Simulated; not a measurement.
## Single-point calculation of CHAuOS (charge +1)

The run: single-point calculation of CHAuOS (Au(CO)(SH)), charge +1, multiplicity 2. Method and program: UKS PBE0-D4/def2-TZVP.

The geometry comes from this level: PBE-D4/def2-TZVP.

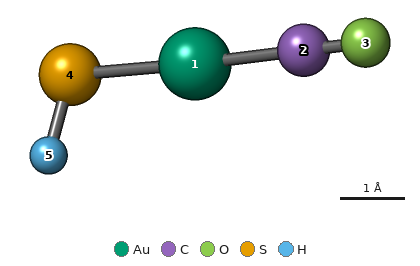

*The structure (ball-and-stick view, seen at a tilt; atoms are numbered from 1 in the order of the input). Sticks mark near contacts.*

### Input
```yaml
crystal:
  periodic: [false, false, false]
  atoms:
    - {symbol: Au, position_ang: [0.209601, 0.114891, -0.054713]}
    - {symbol: C, position_ang: [0.137989, 0.150427, 1.922552]}
    - {symbol: O, position_ang: [0.093052, 0.168429, 3.050679]}
    - {symbol: S, position_ang: [0.364636, 0.114459, -2.332554]}
    - {symbol: H, position_ang: [-0.805279, -0.548195, -2.585965]}
basis:
  gaussian: {orbitals: def2-TZVP, initial_orbitals: start.molden}
total_charge: 1
magnetization: {spin_polarized: true, initial_magnetization: 1}
hamiltonian: {xc: pbe0, dispersion: d4}
scf: {omitted_lower_state_checks: [starts]}
output: {orbitals: {seedname: orbitals}}
```

Machine: 4 threads of Arm Neoverse V2, 23 GiB of memory available, shared host.

Run as:
```bash
dft run in.yaml --threads 4 --pin off --events-out ev --progress --plain --max-ram 3916MiB
```

### What the program printed
```
Functional definition: PBE0
  name "PBE0"
  cite "Adamo & Barone, J. Chem. Phys. 110, 6158 (1999) doi:10.1063/1.478522"
  cite "Perdew, Burke & Ernzerhof, Phys. Rev. Lett. 77, 3865 (1996) doi:10.1103/PhysRevLett.77.3865"
  parent pbe
  parameter a = 0.25
  parameter kappa = 0.804
  parameter beta = 0.06672455060314922
  exchange = (1 - a)*pbe_x(kappa = kappa, mu = beta*pi^2/3) + a*exact_x
  correlation = pbe_c(beta = beta)
these checks for a lower state are left out or cut short: starts
1057 factors; their error is unknown
mean field evaluation 1: about -17615.9977 eV, gradient 7.8e0 eV
mean field evaluation 2: about -17616.1409 eV, gradient 2.4e-1 eV
mean field evaluation 4: about -17616.2155 eV, gradient 1.3e-1 eV
mean field evaluation 8: about -17616.2155 eV, gradient 2.7e-5 eV
mean field -17616.21548830 eV, -647.3839784952 hartree, gradient 2.7e-5 eV, S^2 0.755829; 0 other end points of the search recorded, 0 dependent functions left out
reference -17616.21551714 eV, -647.3839795550 hartree; 25, 24 occupied and 120, 121 virtual orbitals, 1057 factors
Total energy: -17616.30439874 eV, -647.3872458938 hartree
Checks for a lower state left out: starts
```

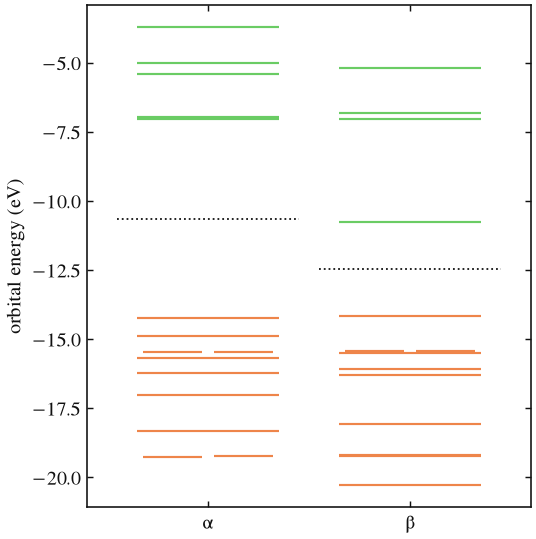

*Orbital energies near the frontier for α and β spins; the dotted line parts filled from empty levels, and levels within 0.02 eV of each other stand side by side.*

α: highest filled −14.25 eV, lowest empty −7.04 eV, 7.21 eV apart; β: highest filled −14.16 eV, lowest empty −10.77 eV, 3.39 eV apart.

### Results in brief

- outcome: converged
- total energy: −17616.3044 eV
- mean-field energy: −17616.2155 eV
- dispersion energy: −0.0889 eV
- ⟨S²⟩: 0.756
- SCF solution under orbital rotations: stable
- HOMO (either spin): −14.16 eV
- LUMO (either spin): −10.77 eV
- wall time: 2.6 s (CPU time 9.6 s)
- peak memory: 0.4 GiB
